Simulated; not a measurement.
Ti$_{7}$Si: geometry relaxation (part 1 of 2)

Ti$_{7}$Si (8 atoms in the cell), computed with DFT PBEsol, scalar-relativistic, plane waves, PAW, no spin polarisation.

The structure derives from an entry of the Crystallography Open Database. It belongs to a series of runs on one base structure; here: 1 of 8 Ti sites taken by Si, cell and atoms relaxed.

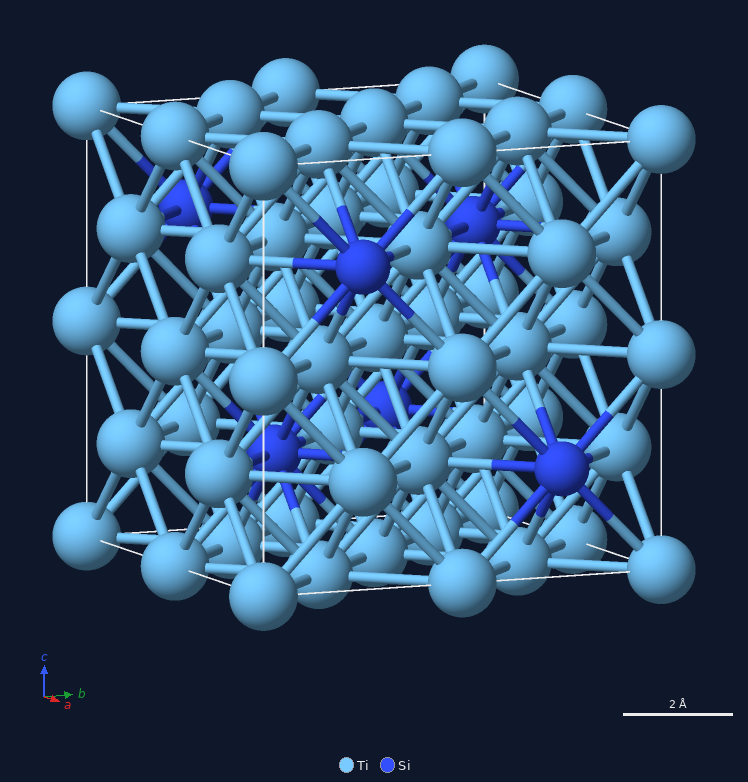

Fig. 1: The starting structure (ball-and-stick view of the cell 4 times as large as that of the calculation, set on its symmetry axes, seen slightly off an axis). An atom can appear more than once, as a periodic image.

**Summary**

| quantity | value |
| --- | --- |
| outcome | converged |
| space group (tolerance 0.01 Å) | Fm-3m (225) |
| electrons treated | 88 |
| free energy | −17940.2783 eV |
| Fermi energy | 13.905 eV |
| gap on the k-point mesh | none (metallic) |
| pressure | 0.00 GPa |
| final volume | 126.73 Å³ |
| largest force (length of the vector) at the end | under 0.001 eV/Å |
| final cell | a = 5.638 Å, b = 5.638 Å, c = 5.638 Å, α = 60.00°, β = 60.00°, γ = 60.00° |
| hardware | 1 thread of AMD EPYC (Zen 5), 32 GiB of memory available, shared host |
| wall time | 21 s |
| peak memory | 0.55 GiB |

**Input file**
```yaml
crystal:
  lattice:
    - [0.0, 4.0286972198, -4.0286972198]
    - [4.0286972198, 4.0286972198, 0.0]
    - [4.0286972198, 0.0, -4.0286972198]
  atoms:
    - { symbol: Ti, position: [0.5, 0.0, 0.5] }
    - { symbol: Ti, position: [0.5, 0.5, 0.5] }
    - { symbol: Ti, position: [0.0, 0.0, 0.5] }
    - { symbol: Ti, position: [0.0, 0.5, 0.5] }
    - { symbol: Si, position: [0.5, 0.0, 0.0] }
    - { symbol: Ti, position: [0.5, 0.5, 0.0] }
    - { symbol: Ti, position: [0.0, 0.0, 0.0] }
    - { symbol: Ti, position: [0.0, 0.5, 0.0] }
basis:
  ecutwfc: 420
kpoints:
  mp_grid: { grid: [8, 8, 8] }
hamiltonian:
  xc: pbesol
scf:
  occupations: { method: gaussian, width: 0.1 }
output:
  forces: true
  stress: true
  eigenvalues: true
relax:
  adjacent_minimum: "off"
  f_tol: 0.015
  max_steps: 60
  cell: { stress_tol: 0.15 }
```

Launch command:
```bash
dft run input.yaml --threads 1 --pin off --max-ram 2560MiB --backend cpu --events-out ev --progress --plain --runs-dir out
```

**Output**
```
Engine: dft, x86_64-unknown-linux-gnu
Pseudopotentials: kind: paw
Pseudopotential: Ti, paw, valence charge 12, recommended cutoff 420 eV (normal), Ti.paw
Pseudopotential: Si, paw, valence charge 4, recommended cutoff 420 eV (normal), Si.paw
Functional definition: PBEsol
  exchange = pbesol_x
  correlation = pbesol_c
Crystal: 8 atoms, lattice volume = 130.775 Å³
Basis set: ecut = 420 eV, 2637 PW (Γ), exchange–correlation on 80×80×80 points (8 copies of the dense FFT grid, shifted against one another)
Bands: 53, of which v1, the nominal top of the filled ones, is band 44 counted from 1 (43 counted from 0)
Symmetry: 48 space group operations
Space group: Fm-3m (ITA 225), of the structure as read, at distance tolerance 5.1e-5 Å
k-points: 29 of 512
Non-local potential: Ti, projectors of the file, l = 0: 3, l = 1: 2, l = 2: 3, l = 3: 1
Non-local potential: Si, projectors of the file, l = 0: 2, l = 1: 2, l = 2: 2
PAW form: soft (Blöchl's): semilocal exchange-correlation on the pseudo side does not see the compensation charge
PAW frozen core: Ti, regenerated for the run's functional, and the local potential with it (the file was generated under x = pbe(κ = 0.804, μ = 0.2195149727645171), c = pbe(β = 0.06672455060314922))
PAW frozen core: Si, regenerated for the run's functional, and the local potential with it (the file was generated under x = pbe(κ = 0.804, μ = 0.2195149727645171), c = pbe(β = 0.06672455060314922))
PAW one-centre angular grid: Ti, 590 points (default); XC on 64 Gauss nodes
PAW one-centre angular grid: Si, 110 points (default); XC on 64 Gauss nodes
Initial density: superposition of atomic densities (neutral atoms: chi_scale 0, normalization atom), corrected by the library's trained network
Initial wavefunctions: pseudopotential atomic-orbital guess
Functional: x = pbesol(κ = 0.804, μ = 0.12345679012345678), c = pbesol(β = 0.046)
SCF iter   1: F=—  HF=-17940.261058 eV  |F-HF|=—  |Δ(HF+E_count)|=         —  Δρ=8.37e-3  dr2=1.15e-1  ethr=1.77e-3  ⟨swp⟩=6.7  Hψ=6129  notcnv=0
preconditioner: auto → Kerker (q_TF=auto, 2.554 Å⁻¹)  [metal: Δε(μ)=0.022 eV  Ē_g=3.014 eV  σ=0.100 eV  W_gap=0.12  n_scr=26 (ndim 8)  ℏωp=18.4 eV  f_vac=0.000  D(μ)=11.54/eV (n_scr^D=136)]
SCF iter   2: F=—  HF=-17940.238017 eV  |F-HF|=—  |Δ(HF+E_count)|=   2.30e-2  Δρ=4.02e-3  dr2=3.24e-2  ethr=1.30e-4  ⟨swp⟩=2.1  Hψ=2305  notcnv=0  defer=52
SCF iter   3: F=—  HF=-17940.230518 eV  |F-HF|=—  |Δ(HF+E_count)|=   7.50e-3  Δρ=8.55e-4  dr2=1.81e-3  ethr=3.68e-5  ⟨swp⟩=2.0  Hψ=1944  notcnv=0  defer=52
SCF iter   4: F=—  HF=-17940.230068 eV  |F-HF|=—  |Δ(HF+E_count)|=   4.50e-4  Δρ=1.89e-4  dr2=6.61e-5  ethr=2.06e-6  ⟨swp⟩=2.0  Hψ=1914  notcnv=0  defer=52
SCF iter   5: F=—  HF=-17940.230048 eV  |F-HF|=—  |Δ(HF+E_count)|=   1.97e-5  Δρ=4.13e-5  dr2=2.42e-6  ethr=7.51e-8  ⟨swp⟩=2.0  Hψ=1945  notcnv=0  defer=52
SCF iter   6: F=—  HF=-17940.230047 eV  |F-HF|=—  |Δ(HF+E_count)|=   7.09e-7  Δρ=1.25e-5  dr2=2.10e-7  ethr=2.74e-9  ⟨swp⟩=2.2  Hψ=2152  notcnv=0  defer=53
SCF iter   7: F=-17940.230047 eV  HF=-17940.230047 eV  |F-HF|=2.69e-9  |Δ(HF+E_count)|=   6.47e-8  Δρ=2.37e-6  dr2=6.08e-9  ethr=1.14e-10  ⟨swp⟩=13.0  Hψ=5747  notcnv=0
SCF 1 converged in 7 iterations: F = -17940.230047 eV  dr2 = 6.08e-9
  greatest PAW one-centre occupation: 0.999 electrons in one spin orbital (limit 2), on the Ti atom at site 3 (counted from 0), in its partial waves of l = 0
relax step   1: F+E_penalty+E_count = -17940.23004719 eV  Δ(F+E_penalty+E_count) = +0.000e0 eV  max|allowed force component| = 2.406e-28 eV/Å  Δτ_max = 0.0000 Å  P = -3.726 GPa  Ω = 130.775 Å³  (7 SCF iters, dr2 threshold 1.00e-7 eV, accepted)
Crystal: 8 atoms, lattice volume = 123.007 Å³
Basis set: ecut = 420 eV, 2421 PW (Γ), exchange–correlation on 80×80×80 points (8 copies of the dense FFT grid, shifted against one another)
Initial density: handed on by an earlier stage of this run
Initial wavefunctions: those handed on with the density
iter 1 solved again at ethr=1.09e-5 eV; its pass at ethr=3.10e-3 eV (dr2=9.56e-3 eV) is discarded
SCF iter   1: F=—  HF=-17940.234016 eV  |F-HF|=—  |Δ(HF+E_count)|=         —  Δρ=2.26e-3  dr2=9.71e-3  ethr=1.09e-5  ⟨swp⟩=1.2  Hψ=7060  notcnv=0
preconditioner: auto → Kerker (q_TF=auto, 2.580 Å⁻¹)  [metal: Δε(μ)=0.001 eV  Ē_g=3.107 eV  σ=0.100 eV  W_gap=0.01  n_scr=26 (ndim 8)  ℏωp=18.9 eV  f_vac=0.000  D(μ)=10.95/eV (n_scr^D=136)]
SCF iter   2: F=—  HF=-17940.233999 eV  |F-HF|=—  |Δ(HF+E_count)|=   1.69e-5  Δρ=1.07e-3  dr2=2.06e-3  ethr=1.09e-5  ⟨swp⟩=2.0  Hψ=1770  notcnv=0
SCF iter   3: F=—  HF=-17940.234228 eV  |F-HF|=—  |Δ(HF+E_count)|=   2.29e-4  Δρ=2.23e-4  dr2=1.20e-4  ethr=2.34e-6  ⟨swp⟩=2.0  Hψ=2003  notcnv=0
SCF iter   4: F=—  HF=-17940.234198 eV  |F-HF|=—  |Δ(HF+E_count)|=   3.01e-5  Δρ=4.23e-5  dr2=4.39e-6  ethr=1.36e-7  ⟨swp⟩=2.0  Hψ=1965  notcnv=0
iter 5 did not close the SCF: its close was put off for the readings that it lacked (scf_convergence_deferred on its scf_iter line)
SCF iter   5: F=-17940.234197 eV  HF=-17940.234197 eV  |F-HF|=2.04e-7  |Δ(HF+E_count)|=   3.79e-7  Δρ=1.57e-5  dr2=3.06e-7  ethr=4.98e-9  ⟨swp⟩=2.0  Hψ=2012  notcnv=0
SCF iter   6: F=-17940.234197 eV  HF=-17940.234197 eV  |F-HF|=1.10e-8  |Δ(HF+E_count)|=   7.41e-8  Δρ=3.09e-6  dr2=1.58e-8  ethr=3.48e-10  ⟨swp⟩=3.6  Hψ=6084  notcnv=0
SCF 2 converged in 6 iterations: F = -17940.234197 eV  dr2 = 1.58e-8
relax step   2: F+E_penalty+E_count = -17940.23419727 eV  Δ(F+E_penalty+E_count) = -4.150e-3 eV  max|allowed force component| = 3.082e-28 eV/Å  Δτ_max = 0.0000 Å  P = +3.945 GPa  Ω = 123.007 Å³  energy of the carried Pulay correction = +6.959e-4 eV  (6 SCF iters, dr2 threshold 8.00e-7 eV, accepted)
Crystal: 8 atoms, lattice volume = 126.883 Å³
Basis set: ecut = 420 eV, 2445 PW (Γ), exchange–correlation on 80×80×80 points (8 copies of the dense FFT grid, shifted against one another)
iter 1 solved again at ethr=3.28e-6 eV; its pass at ethr=3.10e-3 eV (dr2=2.89e-3 eV) is discarded
SCF iter   1: F=—  HF=-17940.278450 eV  |F-HF|=—  |Δ(HF+E_count)|=         —  Δρ=1.16e-3  dr2=2.75e-3  ethr=3.28e-6  ⟨swp⟩=1.3  Hψ=7297  notcnv=0
preconditioner: auto → Kerker (q_TF=auto, 2.567 Å⁻¹)  [metal: Δε(μ)=0.010 eV  Ē_g=3.031 eV  σ=0.100 eV  W_gap=0.06  n_scr=26 (ndim 8)  ℏωp=18.6 eV  f_vac=0.000  D(μ)=11.31/eV (n_scr^D=136)]
SCF iter   2: F=—  HF=-17940.278470 eV  |F-HF|=—  |Δ(HF+E_count)|=   1.98e-5  Δρ=5.38e-4  dr2=5.41e-4  ethr=3.13e-6  ⟨swp⟩=1.9  Hψ=1737  notcnv=0
SCF iter   3: F=—  HF=-17940.278545 eV  |F-HF|=—  |Δ(HF+E_count)|=   7.46e-5  Δρ=1.18e-4  dr2=3.33e-5  ethr=6.14e-7  ⟨swp⟩=2.0  Hψ=2002  notcnv=0
SCF iter   4: F=—  HF=-17940.278537 eV  |F-HF|=—  |Δ(HF+E_count)|=   8.15e-6  Δρ=2.51e-5  dr2=1.52e-6  ethr=3.79e-8  ⟨swp⟩=2.0  Hψ=1987  notcnv=0
iter 5 did not close the SCF: its close was put off for the readings that it lacked (scf_convergence_deferred on its scf_iter line)
SCF iter   5: F=-17940.278536 eV  HF=-17940.278536 eV  |F-HF|=6.82e-8  |Δ(HF+E_count)|=   2.19e-7  Δρ=9.31e-6  dr2=1.10e-7  ethr=1.73e-9  ⟨swp⟩=2.0  Hψ=2006  notcnv=0
SCF iter   6: F=-17940.278536 eV  HF=-17940.278536 eV  |F-HF|=4.22e-9  |Δ(HF+E_count)|=   2.30e-8  Δρ=1.80e-6  dr2=6.10e-9  ethr=1.25e-10  ⟨swp⟩=2.7  Hψ=4915  notcnv=0
SCF 3 converged in 6 iterations: F = -17940.278536 eV  dr2 = 6.10e-9
relax step   3: F+E_penalty+E_count = -17940.27853642 eV  Δ(F+E_penalty+E_count) = -4.434e-2 eV  max|allowed force component| = 4.845e-29 eV/Å  Δτ_max = 0.0000 Å  P = -0.154 GPa  Ω = 126.883 Å³  energy of the carried Pulay correction = +3.434e-4 eV  (6 SCF iters, dr2 threshold 8.00e-7 eV, accepted)
Crystal: 8 atoms, lattice volume = 126.729 Å³
iter 1 solved again at ethr=4.48e-9 eV; its pass at ethr=3.10e-3 eV (dr2=3.94e-6 eV) is discarded
SCF iter   1: F=—  HF=-17940.278622 eV  |F-HF|=—  |Δ(HF+E_count)|=         —  Δρ=4.50e-5  dr2=4.04e-6  ethr=4.48e-9  ⟨swp⟩=2.0  Hψ=6917  notcnv=0
preconditioner: auto → Kerker (q_TF=auto, 2.567 Å⁻¹)  [metal: Δε(μ)=0.007 eV  Ē_g=3.037 eV  σ=0.100 eV  W_gap=0.04  n_scr=26 (ndim 8)  ℏωp=18.7 eV  f_vac=0.000  D(μ)=11.29/eV (n_scr^D=136)]
SCF iter   2: F=—  HF=-17940.278625 eV  |F-HF|=—  |Δ(HF+E_count)|=   2.63e-6  Δρ=2.10e-5  dr2=8.18e-7  ethr=4.48e-9  ⟨swp⟩=2.0  Hψ=1798  notcnv=0
iter 3 did not close the SCF: its close was put off for the readings that it lacked (scf_convergence_deferred on its scf_iter line)
SCF iter   3: F=-17940.278625 eV  HF=-17940.278625 eV  |F-HF|=3.98e-8  |Δ(HF+E_count)|=   7.44e-8  Δρ=4.77e-6  dr2=5.42e-8  ethr=9.30e-10  ⟨swp⟩=2.0  Hψ=2001  notcnv=0
iter 4 did not close the SCF: its close was put off for the readings that it lacked (scf_convergence_deferred on its scf_iter line)
SCF iter   4: F=-17940.278625 eV  HF=-17940.278625 eV  |F-HF|=2.07e-9  |Δ(HF+E_count)|=   1.42e-8  Δρ=1.08e-6  dr2=2.73e-9  ethr=6.16e-11  ⟨swp⟩=2.0  Hψ=2001  notcnv=0
iter 5 did not close the SCF: its close was put off for the readings that it lacked (scf_convergence_deferred on its scf_iter line)
SCF iter   5: F=-17940.278625 eV  HF=-17940.278625 eV  |F-HF|=9.82e-11  |Δ(HF+E_count)|=  4.95e-10  Δρ=3.84e-7  dr2=1.72e-10  ethr=3.10e-12  ⟨swp⟩=2.0  Hψ=2007  notcnv=0
SCF iter   6: F=-17940.278625 eV  HF=-17940.278625 eV  |F-HF|=7.28e-12  |Δ(HF+E_count)|=  2.91e-11  Δρ=7.63e-8  dr2=1.06e-11  ethr=1.00e-12  ⟨swp⟩=1.5  Hψ=3214  notcnv=0
SCF 4 converged in 6 iterations: F = -17940.278625 eV  dr2 = 1.06e-11
relax step   4: F+E_penalty+E_count = -17940.27862502 eV  Δ(F+E_penalty+E_count) = -8.860e-5 eV  max|allowed force component| = 4.753e-29 eV/Å  Δτ_max = 0.0000 Å  P = -0.002 GPa  Ω = 126.729 Å³  energy of the carried Pulay correction = +3.572e-4 eV  (6 SCF iters, dr2 threshold 5.91e-8 eV, accepted)
Initial wavefunctions: pseudopotential atomic-orbital guess (no wavefunctions were taken with the density)
iter 1 solved again at ethr=5.49e-7 eV; its pass at ethr=3.10e-3 eV (dr2=4.83e-4 eV) is discarded
SCF iter   1: F=—  HF=-17940.278299 eV  |F-HF|=—  |Δ(HF+E_count)|=         —  Δρ=1.85e-5  dr2=5.77e-8  ethr=5.49e-7  ⟨swp⟩=3.2  Hψ=9421  notcnv=0
eigensolver tolerance schedule: the retry pair's looser diagonalisation over-reported the residual by 8365.74 of it (diagonalisation noise at an unbounded share of the residual, at the tolerance the schedule requests for it); recorded, not acted on — ethr = c·dr2/N_el stays at c = 1.0e-1
SCF iter   2: F=—  HF=-17940.278307 eV  |F-HF|=—  |Δ(HF+E_count)|=   7.50e-6  Δρ=9.83e-6  dr2=1.54e-8  ethr=6.56e-11  ⟨swp⟩=3.2  Hψ=2718  notcnv=0
iter 3 did not close the SCF: its close was put off for the readings that it lacked (scf_convergence_deferred on its scf_iter line)
SCF iter   3: F=-17940.278307 eV  HF=-17940.278307 eV  |F-HF|=3.13e-10  |Δ(HF+E_count)|=   1.49e-8  Δρ=8.64e-7  dr2=5.41e-10  ethr=1.75e-11  ⟨swp⟩=2.3  Hψ=2842  notcnv=0
iter 4 did not close the SCF: its close was put off for the readings that it lacked (scf_convergence_deferred on its scf_iter line)
SCF iter   4: F=-17940.278307 eV  HF=-17940.278307 eV  |F-HF|=2.91e-11  |Δ(HF+E_count)|=  5.09e-11  Δρ=1.69e-7  dr2=5.06e-11  ethr=1.00e-12  ⟨swp⟩=1.0  Hψ=1535  notcnv=0
iter 5 did not close the SCF: its close was put off for the readings that it lacked (scf_convergence_deferred on its scf_iter line)
SCF iter   5: F=-17940.278307 eV  HF=-17940.278307 eV  |F-HF|=0.00e0  |Δ(HF+E_count)|=    0.00e0  Δρ=3.38e-8  dr2=1.60e-12  ethr=1.00e-12  ⟨swp⟩=1.0  Hψ=1533  notcnv=0
iter 6 did not close the SCF: its close was put off for the readings that it lacked (scf_convergence_deferred on its scf_iter line)
SCF iter   6: F=-17940.278307 eV  HF=-17940.278307 eV  |F-HF|=3.64e-12  |Δ(HF+E_count)|=    0.00e0  Δρ=6.95e-9  dr2=6.29e-14  ethr=1.00e-12  ⟨swp⟩=1.0  Hψ=1533  notcnv=0
SCF iter   7: F=-17940.278307 eV  HF=-17940.278307 eV  |F-HF|=0.00e0  |Δ(HF+E_count)|=  3.64e-12  Δρ=2.19e-9  dr2=8.24e-15  ethr=1.00e-12  ⟨swp⟩=1.7  Hψ=3406  notcnv=0
SCF 5 converged in 7 iterations: F = -17940.278307 eV  dr2 = 8.24e-15
relax step   5: F+E_penalty+E_count = -17940.27830671 eV  Δ(F+E_penalty+E_count) = +3.183e-4 eV  max|allowed force component| = 3.704e-29 eV/Å  Δτ_max = 0.0000 Å  P = -0.002 GPa  Ω = 126.729 Å³  stress off target by 2.20e-3 GPa  SCF on the basis re-selected at this cell (its energy is not comparable with the rows above)  (7 SCF iters)
```

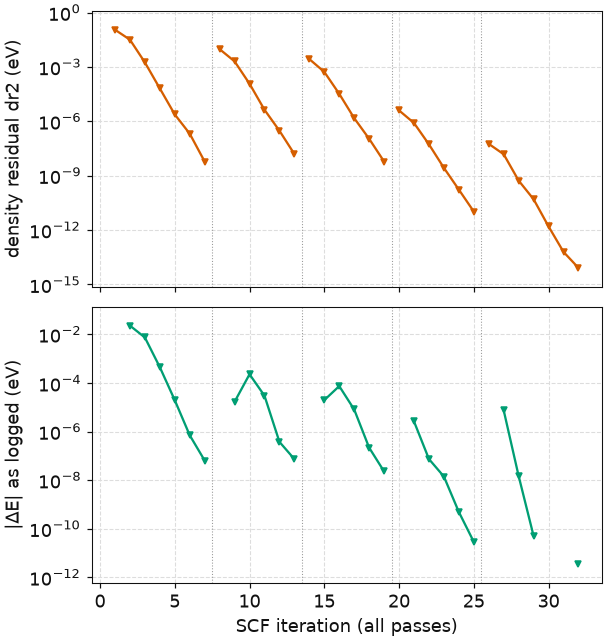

Fig. 2: Convergence of the self-consistent field: density residual dr2 and size of the energy change against the SCF iteration. The dotted lines part the SCF passes of the relaxation: geometry steps, rejected trials and re-solves on a re-selected basis. The 5 passes take 6 to 7 iterations each, 32 in all.
